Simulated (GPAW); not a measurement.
# TiSe₂: electron bands

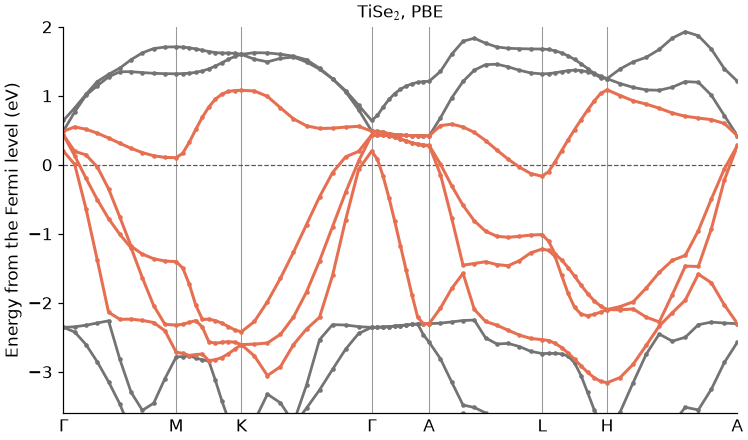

TiSe₂, trigonal, space group P3̄m1 (No. 164), with a = 3.536 Å and c = 6.004 Å. The plot shows bands calculated in GPAW with the PBE functional (12 × 12 × 6 k-points). Dots are the computed points. Zero is the Fermi level.

Four bands cross the Fermi level on these lines, so there is no gap. The lowest of them runs from −3.16 eV at H to 0.20 eV at Γ. Another, higher up, runs from −2.61 eV at K to 0.43 eV at Γ. Spin–orbit coupling isn't included.

Measured cost: 5.9 min on 4 MPI ranks of Arm Neoverse V2, shared host (GPAW, SCF and bands, PBE, LCAO, TiSe2, 3 atoms, k-mesh 12×12×6, dense mesh 12×12×8).
